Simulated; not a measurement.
# Heat capacity of LuSe from its phonons

LuSe, cubic, space group Fm3̄m (No. 225), a = 5.551 Å. The phonons behind the curve were computed with PBEsol by linear response on a 4 × 4 × 4 mesh of wavevectors (a plane-wave cutoff of 420 eV and 16 × 16 × 16 k-points), at the computed lattice constants.

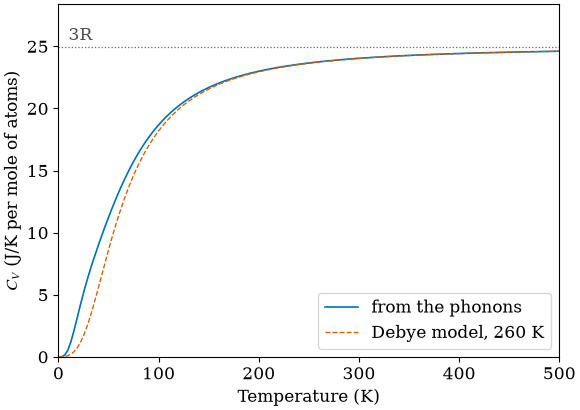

At 300 K the heat capacity is 24.0 J/K per mole of atoms, 96 % of the classical 3R = 24.9. Half of 3R is reached at 56 K and 90 % at 174 K. The highest phonon frequency is 197 cm⁻¹, which corresponds to 283 K: far below that temperature the stiffest modes are hardly excited. The dashed line is a Debye model with 260 K, taken from the second moment of the spectrum. It departs most near 31 K, where it is 3.8 J/K lower than the sum over the computed modes. All of this is harmonic, at constant volume.

The run (DFPT phonons, PBEsol, LuSe, 2 atoms, k-mesh 16×16×16, cutoff 420 eV, q-mesh 4×4×4) took 19 min on 4 threads of Intel Xeon 6975P-C (Granite Rapids), shared host.
